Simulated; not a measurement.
**Single-point calculation of SO2**

- system: SO2
- method: RKS PBE0-D4/def2-TZVPPD

The geometry comes from this level: PBE0-D4/def2-TZVP.

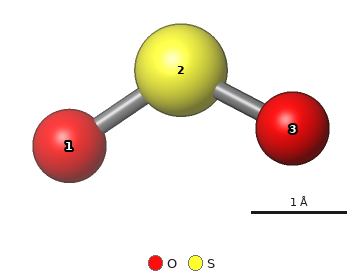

*The structure as given in the input (ball-and-stick view, seen at a tilt; atoms are numbered from 1 in the order of the input).*

Bond lengths as drawn: O–S 1.43 Å.

**Input**
```yaml
crystal:
  periodic: [false, false, false]
  atoms:
    - {symbol: O, position_ang: [-0.021068, -1.225443, -1.694022]}
    - {symbol: S, position_ang: [-0.234797, 0.187564, -1.615449]}
    - {symbol: O, position_ang: [0.900936, 1.056569, -1.557169]}
basis:
  gaussian: {orbitals: "def2-TZVPPD.json"}
hamiltonian: {xc: pbe0, dispersion: d4}
output: {orbitals: {seedname: orbitals}}
```

Run as:
```bash
dft run in.yaml --threads 4 --pin off --events-out ev --progress --plain --max-ram 9574MiB
```

**Log**
```
Functional definition: PBE0
  name "PBE0"
  cite "Adamo & Barone, J. Chem. Phys. 110, 6158 (1999) doi:10.1063/1.478522"
  cite "Perdew, Burke & Ernzerhof, Phys. Rev. Lett. 77, 3865 (1996) doi:10.1103/PhysRevLett.77.3865"
  parent pbe
  parameter a = 0.25
  parameter kappa = 0.804
  parameter beta = 0.06672455060314922
  exchange = (1 - a)*pbe_x(kappa = kappa, mu = beta*pi^2/3) + a*exact_x
  correlation = pbe_c(beta = beta)
724 factors; their error is unknown
mean field evaluation 1: about -14915.9380 eV, gradient 6.7e1 eV
mean field evaluation 2: about -14894.6464 eV, gradient 1.3e2 eV
mean field evaluation 4: about -14923.0652 eV, gradient 1.9e0 eV
mean field evaluation 8: about -14923.1168 eV, gradient 2.0e-2 eV
mean field -14923.11679062 eV, -548.4144268033 hartree, gradient 4.5e-5 eV, S^2 0.000000; 0 other end points of the search recorded, 0 dependent functions left out
reference -14923.11682470 eV, -548.4144280560 hartree; 16, 16 occupied and 115, 115 virtual orbitals, 724 factors
Total energy: -14923.15262556 eV, -548.4157437133 hartree
```

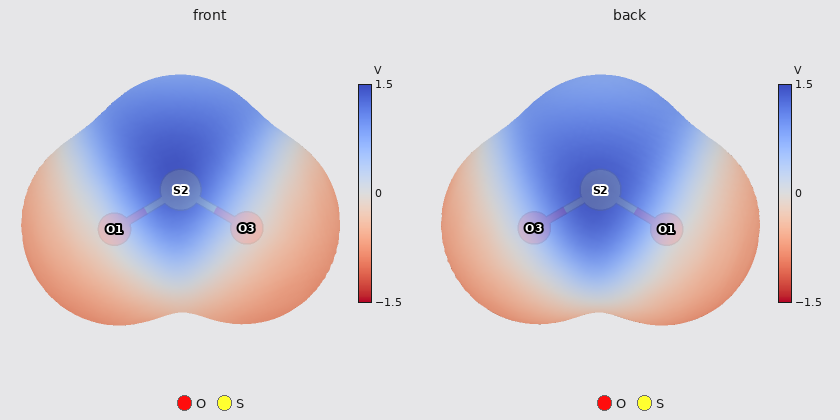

*The electrostatic potential painted on the density surface at 0.001 e/bohr³, seen at a tilt and from behind; the colour scale runs from red (negative) to blue (positive).*

A positive charge is drawn to the negative regions and a negative charge to the positive ones.

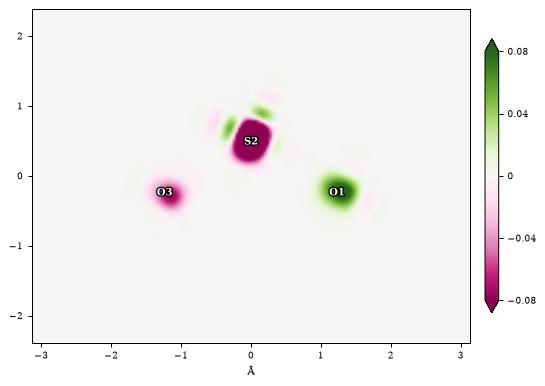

*One frontier orbital on the molecular plane (values in Å⁻³ᐟ²; the overall sign is arbitrary).*

The LUMO, at −3.48 eV. It lies mainly on S2 (55 %), O1 (20 %) and O3 (20 %); it changes sign across the molecular plane (π type); π-antibonding (a node) across O1–S2 and S2–O3.

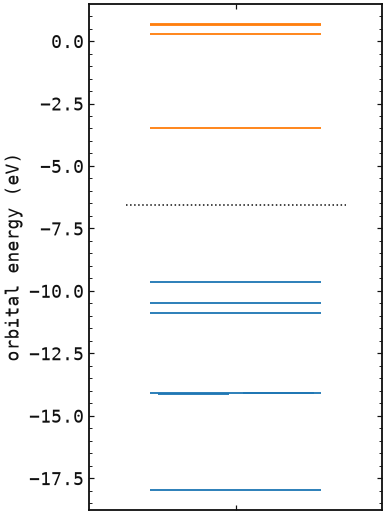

*Orbital energies near the frontier; the dotted line parts filled from empty levels, and levels within 0.02 eV of each other stand side by side.*

Highest filled −9.65 eV, lowest empty −3.48 eV, 6.17 eV apart.

**Key numbers**

```csv
quantity,value
outcome,converged
total energy,−14923.1526 eV
mean-field energy,−14923.1168 eV
dispersion energy,−0.0358 eV
SCF solution under orbital rotations,stable
HOMO,−9.65 eV
LUMO,−3.48 eV
hardware,"4 threads of AMD EPYC, 31 GiB of memory available, shared host"
wall time,1.4 s (CPU time 4.5 s)
peak memory,0.45 GiB
```
